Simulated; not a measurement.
# Which phonons couple to the electrons of Mo₂C

Mo₂C in the orthorhombic space group Pbcn, a = 4.714 Å, b = 5.998 Å and c = 5.175 Å. Computed with PBEsol: phonons by linear response on 3 × 2 × 3 wavevectors and couplings interpolated to a 12 × 8 × 12 mesh, at the computed lattice constants.

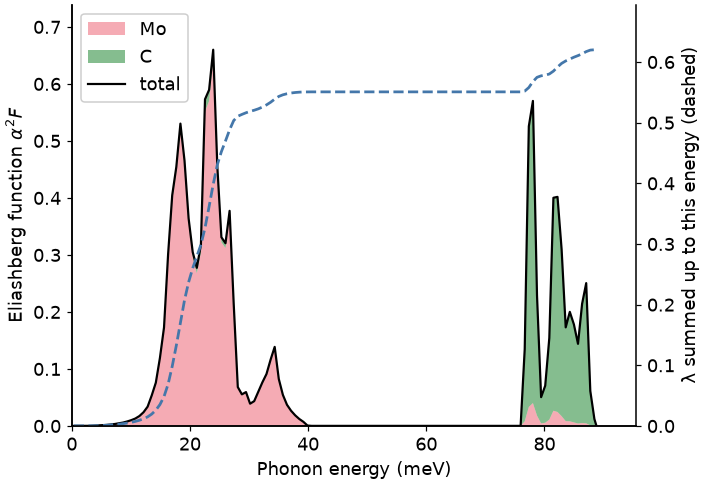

α²F counts the phonons at each energy, weighted by how strongly they scatter electrons at the Fermi level; λ is twice the integral of α²F(ω)/ω. The dashed line ends at λ = 0.62. Half of it comes from phonons under 22.1 meV. Mo accounts for 87 % of λ. The logarithmic mean of the phonon energies, weighted by the coupling, is 24.2 meV. Halving the mesh of the coupling within this run changes λ by 7 %, so it is settled no better than that.

Cost of the run (DFPT phonons and electron-phonon coupling, PBEsol, Mo2C, 12 atoms, k-mesh 9×6×6, cutoff 420 eV, q-mesh 3×2×3, dense mesh 12×8×12): 9.6 min of wall time on 1 × NVIDIA GB200 (shared by up to 2 runs) with 16 threads of Arm Neoverse V2, shared host.
